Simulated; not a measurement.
# Charge state +1 of C_O in SiO2 (P3_121), part 2 of 2

Aim: the structure, spin and electronic states of C_O in SiO2 (P3_121) with charge +1. The model is a cell of 72 host atoms with 1 O taken out and 1 C put in.

Plane-wave PAW DFT, r2SCAN; relaxation and single points of a defect supercell at fixed charge in a uniform background.

So far: The structure; Relaxation, r2SCAN.

### Step 2. Relaxation, r2SCAN (continued)

Level of this step: plane-wave PAW DFT, r2SCAN; relaxation of all atoms of a defect supercell at fixed charge in a uniform background; PAW set soft_1.

Relaxation path:

| step | energy less that of the first step (eV) | largest force component (eV/Å) |
| --- | --- | --- |
| 1 | 0.0000 | 10.1623 |
| 2 | -2.7684 | 5.9504 |
| 3 | -4.7798 | 1.2098 |
| 4 | -4.8707 | 0.6198 |
| 5 | -4.9095 | 0.1699 |
| 6 | -4.9304 | 0.0870 |
| 7 | -4.9326 | 0.0323 |
| 8 | -4.9330 | 0.0206 |
| 9 | -4.9332 | 0.0154 |

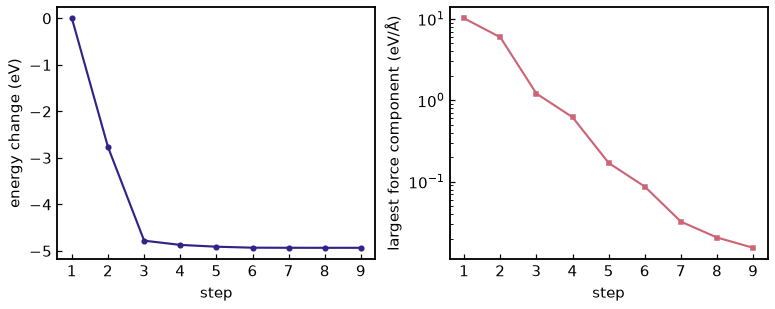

Energy and largest force along the relaxation.

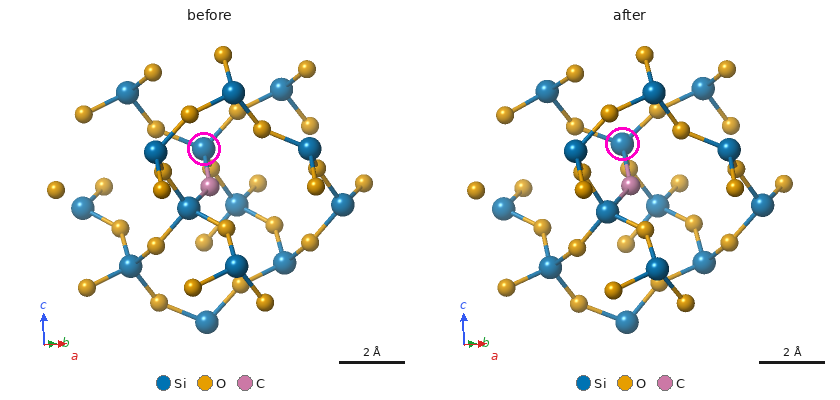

Before and after: the atoms that start within 5 Å of the centre. Si30, which moves most, is ringed if it is among them. Bonds to atoms that aren't drawn are left out.

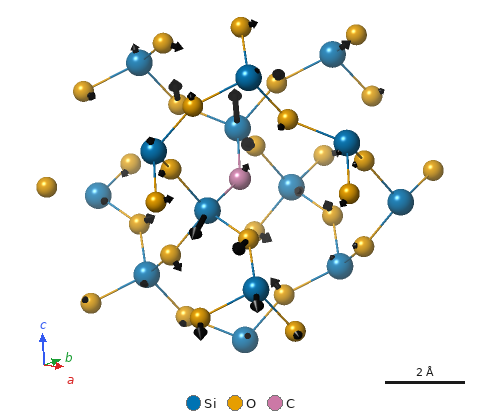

Displacements in the relaxation from the typed sites near the centre, exaggerated, the mean shift taken out; the longest in the cell stands for 0.28 Å. Bonds to atoms that aren't drawn are left out.

The atoms that moved most (Å, from the sites as typed, ahead of the random displacement, the mean shift of all atoms taken out):

| atom | dx | dy | dz | length |
| --- | --- | --- | --- | --- |
| Si30 | -0.201 | 0.126 | 0.154 | 0.282 |
| Si10 | 0.112 | -0.162 | -0.104 | 0.223 |
| O9 | 0.108 | -0.147 | -0.037 | 0.187 |
| O15 | -0.122 | 0.062 | 0.096 | 0.167 |
| Si38 | 0.116 | -0.075 | -0.077 | 0.158 |
| O34 | -0.143 | 0.041 | -0.004 | 0.149 |
| O40 | 0.109 | -0.046 | -0.060 | 0.133 |
| O8 | 0.081 | -0.055 | -0.080 | 0.127 |

The largest force component ends at 0.0154 eV/Å, within the tolerance of 0.02 eV/Å. The energy fell by 4.93 eV, counted from the randomly displaced start.

Neighbours of C14 at the end:

| atom | distance (Å) |
| --- | --- |
| Si10 | 1.859 |
| Si30 | 1.864 |
| O35 | 2.658 |
| O16 | 2.664 |
| O4 | 2.712 |
| O34 | 2.742 |
| O15 | 2.779 |
| O9 | 2.810 |

### Step 3. Single point

The relaxed structure is kept and the sampling changed to a 2×2×2 shifted mesh. This run also reports how far each state near the gap is spread, and the spin density at the nuclei.

The sampling is now a 2×2×2 shifted mesh.

Input file qp1_M1.point/input.yaml:

```yaml
crystal:
  checkpoint: "../qp1_M1.relax.run"
  host: checkpoint
total_charge: 1
basis:
  ecutwfc: 500
  xc_grid: 2
hamiltonian:
  xc: r2scan
  pseudopotentials: { kind: paw, paw: { folder: soft_1 } }
kpoints:
  mp_grid: { grid: [2, 2, 2], shift: [0.5, 0.5, 0.5] }
magnetization:
  spin_polarized: true
  initial_magnetization: 1
  spin_locking: { lock_magnetization: hard }
scf:
  occupations: { method: fermi_dirac, width: 0.01 }
  max_iter: 100
output:
  forces: true
  eigenvalues: true
  charged_corrections:
    epsilon: [2.49, 2.49, 2.52]
    static_epsilon: [4.64, 4.64, 4.86]
    defect_position: [0.293394, 0.427913, 0.558959]
  eigenstates: { localisation: true }
  populations: true
  efg: {}
  band_densities: [{ bands: [v1, v1] }, { bands: [c1, c1] }]
  write_density: true
  write_potential: true
  volumetric_format: npy
checkpoint:
  read: "../qp1_M1.relax.run"
  write: "../qp1_M1.point.run"
  compress: false
  write_wavefunctions: false
  write_every: 100000
```

The run is started by

```sh
$ dft run input.yaml --threads 4 --pin off --max-ram 15073MiB --backend cpu --events-out ev --progress --plain --runs-dir out
```

Numbers of over 12 decimals in the logs are rounded to 6 here.

The log of the run:

```text
[...]
crystal.checkpoint: the structure is that of <dir>, a `relax` run, at its step 9: its result, under r2scan at a charge of 1 e; 72 atoms read, 0 with a starting moment; crystal.structure_sha256 for this input is
[...]
Crystal: 72 atoms, lattice volume = 908.797 Å³
Basis set: ecut = 500 eV, 23025 PW (Γ), exchange–correlation on 144×144×160 points (8 copies of the dense FFT grid, shifted against one another)
Bands: 263, of which v1, the nominal top of the filled ones, is band 191 counted from 1 (190 counted from 0)
Symmetry: 1 space group operations
[...]
k-points: 4 of 8 (time reversal used)
[...]
Stability of the state it starts from, as read at its close in the collinear treatment: not read, because the mixer in use, unlike msr1, does not test its closes by its own steps (another_mixer); its run was given moments
Starting moments: Σ|m| = 1 μB on 72 of 72 sites; this step starts from the density that it was given
[...]
SCF iter   9: F=-42402.963571 eV  HF=-42402.963571 eV  |F-HF|=5.00e-9  |Δ(HF+E_count)|=   7.28e-8  Δρ=1.06e-6 (↑1.06e-6 ↓4.48e-7)  dr2=9.28e-9  dr2_τ=9.77e-11  dr2_m=1.47e-9  M=1.000 μB ∫|m|=1.126 μB  ethr=5.40e-12  ⟨swp⟩=11.0  Hψ=13735  notcnv=0
SCF 1 converged in 9 iterations: F = -42402.963571 eV  dr2 = 9.28e-9
[...]
this state was not tested for a lower state beside it, because the mixer in use, unlike msr1, does not test its closes by its own steps (another_mixer; see scf.mixing.algorithm and scf.lower_state_search)
SCF converged after 9 iterations
Magnetization: 1.0000 μB (191.0000 up, 190.0000 down)
Absolute magnetization: 1.1282 μB (∫|ρ↑−ρ↓|, with the PAW one-centre terms)
[...]
Per-site moments (μB) at R_I (Å): [(-1.0588600202524617e-6, 0.665287), (2.0044180716165197e-5, 0.661738), (4.6742874792647845e-6, 0.664712), [... 69 left out ...]
Free energy (F): -42402.963571 eV
[...]
Internal energy: -42402.963571 eV  (E = F + TS)
E sigma→0 (E₀):  -42402.963571 eV
Fermi energy:    2.620169 (↑ 2.619126, ↓ 2.843274) eV
[...]
--- Forces (eV/Å), atoms counted from 1 ---
  atom   1  Si    -0.00148565     0.00324836    -0.00030636
  atom   2  Si    -0.00698603    -0.00166760    -0.00276320
  [... 1 atom left out ...]
  atom   4  O      0.00398816     0.00075992     0.00727219
  [... 4 atoms left out ...]
  atom   9  O     -0.00555690    -0.00443618    -0.00124733
  atom  10  Si     0.01214312    -0.00139979     0.00804646
  [... 3 atoms left out ...]
  atom  14  C     -0.00881688    -0.00007948     0.00015353
  atom  15  O     -0.00721230     0.00229023    -0.00221538
  atom  16  O     -0.00414601    -0.00427874    -0.00999238
  [... 9 atoms left out ...]
  atom  26  O      0.00817867     0.00498427    -0.00556125
  [... 3 atoms left out ...]
  atom  30  Si     0.01695159    -0.00850446     0.00064708
  [... 3 atoms left out ...]
  atom  34  O     -0.00649373    -0.00122860     0.00597808
  atom  35  O      0.00056940     0.00366836     0.00044544
  [... 37 atoms left out ...]
  max |Σ_I F_I| component: 4.93e-3 eV/Å
--- PAW observables at the nuclei: V_zz in 10²¹ V/m², potentials from the cell's mean, atoms counted from 1 ---
  [... 6 lines on atoms farther from the defect left out ...]
  atom   4  O  V_zz =    +8.398878   η = 0.6525   by run symmetry: allowed
            electrostatic potential = -618.581953 V   contact ρ = 2152.646598 e/Å³   contact ρ_s (e/Å³): all electrons -0.004970, valence -0.004212
  [... 8 lines on atoms farther from the defect left out ...]
  atom   9  O  V_zz =    +8.507135   η = 0.3345   by run symmetry: allowed
[...]
atom  10  Si V_zz =    +2.196770   η = 0.2317   by run symmetry: allowed
[...]
atom  14  C  V_zz =   +12.599451   η = 0.5519   by run symmetry: allowed
[...]
atom  15  O  V_zz =    +8.533622   η = 0.1029   by run symmetry: allowed
[...]
atom  16  O  V_zz =    +7.933964   η = 0.1605   by run symmetry: allowed
[...]
atom  26  O  V_zz =    +8.720661   η = 0.3265   by run symmetry: allowed
[...]
atom  30  Si V_zz =    +2.285451   η = 0.6308   by run symmetry: allowed
[...]
atom  34  O  V_zz =    +8.232895   η = 0.3151   by run symmetry: allowed
[...]
atom  35  O  V_zz =    +7.845459   η = 0.4297   by run symmetry: allowed
[...]
F Makov-Payne    = n/a  (the rows are of the electrons' constant alone; dft place-levels tells what screens the charge)
[...]
--- Band table (eV; the first three rows and the last of 8) ---
[...]
[... further k-points left out ...]
--- Löwdin populations: 72 sites ---
  site symbol       q [e]    m [muB]
     0     Si      2.1930     0.0000
     1     Si      2.1913     0.0002
  [... 1 atom left out ...]
     3      O      6.7471    -0.0000
  [... 4 atoms left out ...]
     8      O      6.7739     0.0047
     9     Si      2.3037    -0.0129
  [... 3 atoms left out ...]
    13      C      4.1567     0.9610
    14      O      6.7626     0.0400
    15      O      6.7547     0.0216
  [... 9 atoms left out ...]
    25      O      6.7884     0.0019
  [... 3 atoms left out ...]
    29     Si      2.3037    -0.0127
  [... 3 atoms left out ...]
    33      O      6.7555    -0.0027
    34      O      6.7473    -0.0068
  [... 37 atoms left out ...]
  spilling = 0.013631 (of n_electrons = 381.000000)
--- Band densities, each state counted as filled ---
  window                                       electrons  max residual (eV)  cut levels
  bands: [v1, v1]                    1.000000 + 1.000000             1.5e-4           0
  bands: [c1, c1]                    1.000000 + 1.000000             1.5e-4           0
```

The job ended after 6.3 min (4 threads of Arm Neoverse V1, shared host; peak memory 6.2 GiB; 25 min of CPU time).

Reading the cycles: dr2 is the Hartree energy of the density residual (eV), the measure of convergence; HF is the Harris–Foulkes estimate of the energy, which meets the free energy F at convergence.

Under r2SCAN at a 2×2×2 shifted mesh the largest force component on this structure is 0.02 eV/Å.

From eigenstates.tsv, first k-point; energies on the run's zero. The participation number counts the atoms that a state is spread over, of 72; bands count from 0.

| spin | band | energy (eV) | occupation | participation | largest share on | share |
| --- | --- | --- | --- | --- | --- | --- |
| down | 184 | 1.859 | 1.00 | 29.5 | O72 | 0.09 |
| down | 185 | 1.958 | 1.00 | 28.8 | O5 | 0.07 |
| down | 186 | 1.974 | 1.00 | 36.4 | O59 | 0.05 |
| down | 187 | 1.986 | 1.00 | 34.9 | O25 | 0.05 |
| down | 188 | 2.028 | 1.00 | 33.1 | O18 | 0.06 |
| down | 189 | 2.054 | 1.00 | 24.7 | O41 | 0.09 |
| down | 190 | 3.633 | 0.00 | 1.8 | C14 | 0.74 |
| down | 191 | 4.902 | 0.00 | 1.8 | C14 | 0.74 |
| down | 192 | 9.532 | 0.00 | 66.7 | O16 | 0.02 |
| down | 193 | 10.205 | 0.00 | 54.1 | O50 | 0.03 |
| down | 194 | 10.264 | 0.00 | 53.6 | O4 | 0.03 |
| up | 185 | 1.905 | 1.00 | 29.0 | C14 | 0.12 |
| up | 186 | 1.962 | 1.00 | 31.7 | O52 | 0.06 |
| up | 187 | 1.983 | 1.00 | 33.2 | O43 | 0.06 |
| up | 188 | 2.013 | 1.00 | 35.4 | C14 | 0.07 |
| up | 189 | 2.035 | 1.00 | 32.4 | O41 | 0.06 |
| up | 190 | 2.062 | 1.00 | 31.5 | O41 | 0.07 |
| up | 191 | 3.170 | 0.00 | 1.9 | C14 | 0.72 |
| up | 192 | 9.515 | 0.00 | 66.5 | O16 | 0.02 |
| up | 193 | 10.199 | 0.00 | 55.9 | O9 | 0.03 |
| up | 194 | 10.241 | 0.00 | 56.4 | O4 | 0.03 |
| up | 195 | 10.421 | 0.00 | 63.8 | O13 | 0.03 |

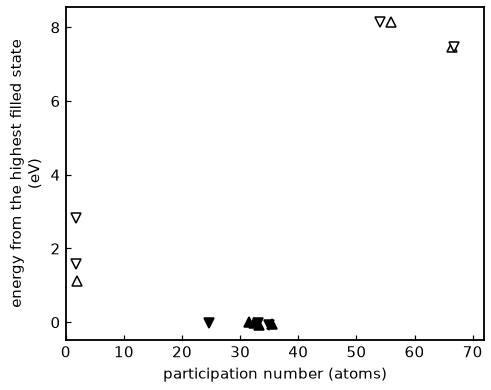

States next to the filling edge at the first k-point: energy against spread. Filled marks are occupied, open marks empty; triangles up and down are the spins.

Under r2SCAN at the first k-point of a 2×2×2 shifted mesh, the highest filled state is spin up, spread over 32 of 72 atoms, and the lowest empty one, 1.11 eV above it, is spin up, spread over 2 of 72 atoms.

Valence electrons by atom (Löwdin), nearest atoms first, with the excess over far atoms of the same element, which can also hold differences between inequivalent host sites (the log counts sites from 0):

| atom | distance from the centre (Å) | electrons | excess |
| --- | --- | --- | --- |
| C14 | 0.04 | 4.157 | - |
| Si10 | 1.83 | 2.304 | 0.110 |
| Si30 | 1.89 | 2.304 | 0.110 |
| O16 | 2.65 | 6.755 | -0.032 |
| O4 | 2.67 | 6.747 | -0.039 |
| O35 | 2.70 | 6.747 | -0.039 |
| O34 | 2.76 | 6.755 | -0.031 |
| O9 | 2.79 | 6.774 | -0.012 |

The largest moments in the atoms' spheres: C14 0.54, O15 0.03, O16 0.02, O35 0.00, O27 0.00, O9 0.00 μB.

Contact couplings A = (2/3) μ0 ge μB gN μN ρs / (2S h), for each element's most abundant magnetic isotope:

| atom | isotope | distance from the centre (Å) | contact spin density (e/Å³) | A (MHz) |
| --- | --- | --- | --- | --- |
| C14 | 13C | 0.04 | 1.02 | 170.0 |
| O16 | 17O | 2.65 | 0.264 | -23.8 |
| Si10 | 29Si | 1.83 | -0.150 | 19.7 |
| Si30 | 29Si | 1.89 | -0.136 | 17.9 |
| O15 | 17O | 2.80 | 0.142 | -12.8 |
| Si12 | 29Si | 4.16 | 0.0505 | -6.6 |
| O35 | 17O | 2.70 | -0.0389 | 3.5 |
| O26 | 17O | 3.26 | 0.0290 | -2.6 |
| O34 | 17O | 2.76 | -0.0258 | 2.3 |
| O70 | 17O | 3.53 | 0.0146 | -1.3 |

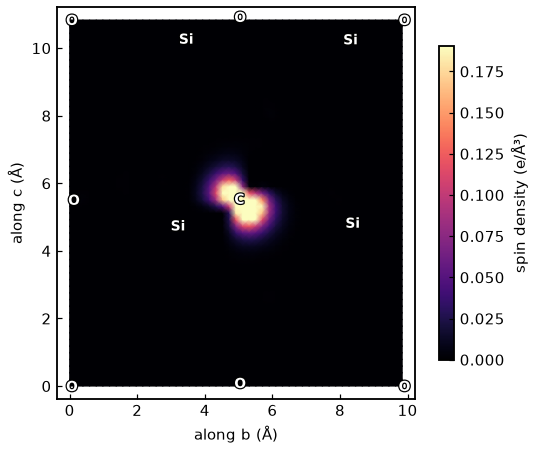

Spin density in the bc plane at fractional x = 0.293, through the centre, with atoms of Si and O and C within 0.45 Å of it.

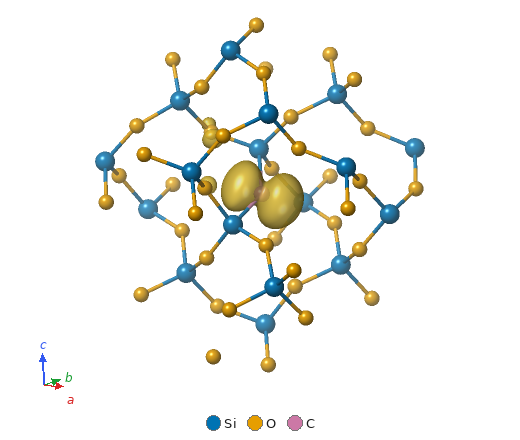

Surface of spin density = 0.048 e/Å³, which holds about 70 % of the integral of its size. Atoms within 5.5 Å of the centre are drawn. Bonds to atoms that aren't drawn are left out.

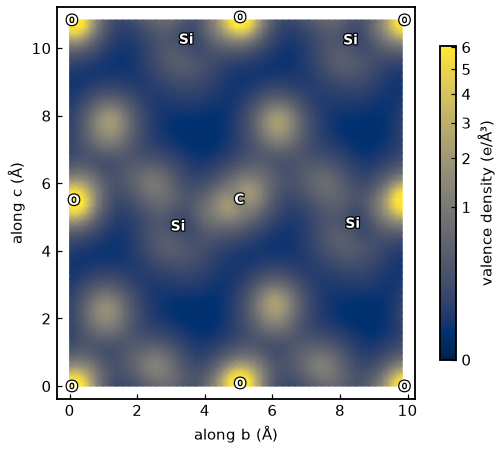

Valence density in the bc plane at fractional x = 0.293, through the centre, with atoms of Si and O and C within 0.45 Å of it. It is the smooth field of the valence electrons, not physical close to the nuclei. The colour scale is stretched toward low values.

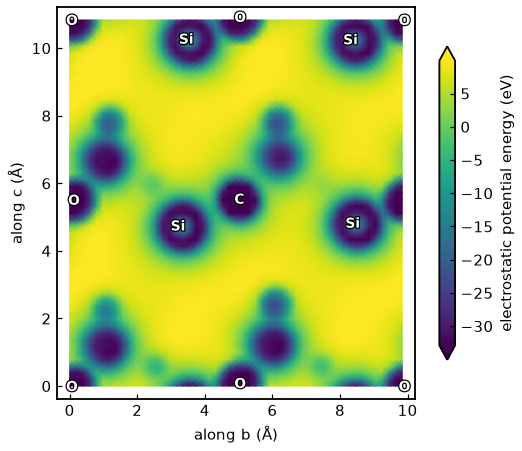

Electrostatic potential energy in the bc plane at fractional x = 0.293, through the centre, with atoms of Si and O and C within 0.45 Å of it. With pseudopotentials it is smooth inside the atoms' cores, unlike the true potential.

From the caveats of place-levels on the r2SCAN run of this state at a 2×2×2 shifted mesh, each cut to its opening words:

- charge +1 (1 μB): its displacements don't fall off away from the defect: farther atoms stand 0.031 Å off the host's places
- charge +1 (1 μB): flagged: stability check not made

### Step 4. What came out

```
charge                                                                 : +1
total moment                                                           : 1.00 μB, locked in the input
energy gained in the first finished relaxation of this state as set up : 4.93 eV, from the randomly displaced start
largest displacement from the ideal sites                              : 0.28 Å
neighbours of C14                                                      : Si 1.86, Si 1.86, O 2.66, O 2.66, O 2.71, O 2.74, O 2.78 Å
correction by place-levels, image charge and alignment (r2SCAN)        : 0.42 eV
move of C14 off its site                                               : 0.05 Å
highest filled state at the first k-point                              : spin up, spread over 32 of 72 atoms
lowest empty state at the first k-point                                : 1.11 eV above it, spin up, spread over 2 of 72 atoms
largest contact hyperfine coupling                                     : 170 MHz (13C, C14)
```

At charge +1 the cell relaxes by 4.93 eV from its start (a figure that depends in part on that start) in its first finished relaxation; after the last one (r2SCAN) atoms stand up to 0.28 Å from the ideal sites; at the first k-point the highest filled state is spread over 32 of 72 atoms and the lowest empty one lies 1.11 eV above it. place-levels (r2SCAN) holds charge +1 at 1 μB (lowest) and 3 μB (0.84 eV over the lowest), and puts (+1/0) at 0.66 eV above the valence top, with a gap of 6.60 eV. The energy fell by 4.933 eV from the randomly displaced start; against the sites as typed, Si30 ends farthest off, by 0.28 Å, once the mean shift is taken out. Against a neutral run at the same places, place-levels reads the difference in charge as narrow (1.16 Å where it is widest against the cell, wide from 1.48 Å); the carrier so read can be that of either run. What this leaves open: r2SCAN makes the gap too small and tends to spread out bound carriers.

[Logs are printed without paths, hosts, clocks, repeated set-up lines and the standing remarks that a program may print on its own settings, such as how far it seeks lower states.]

[Hosts, paths, dates, database ids (printed as entryN), source tags and the programs' standing remarks are cut or masked in the printed files.]

[A defect's name tells the site on which it was built; relaxed atoms can leave that site.]

[For some hosts the program warned that the k-mesh of the response run may be too coarse for force constants and the static dielectric constant; such warnings are not shown here.]
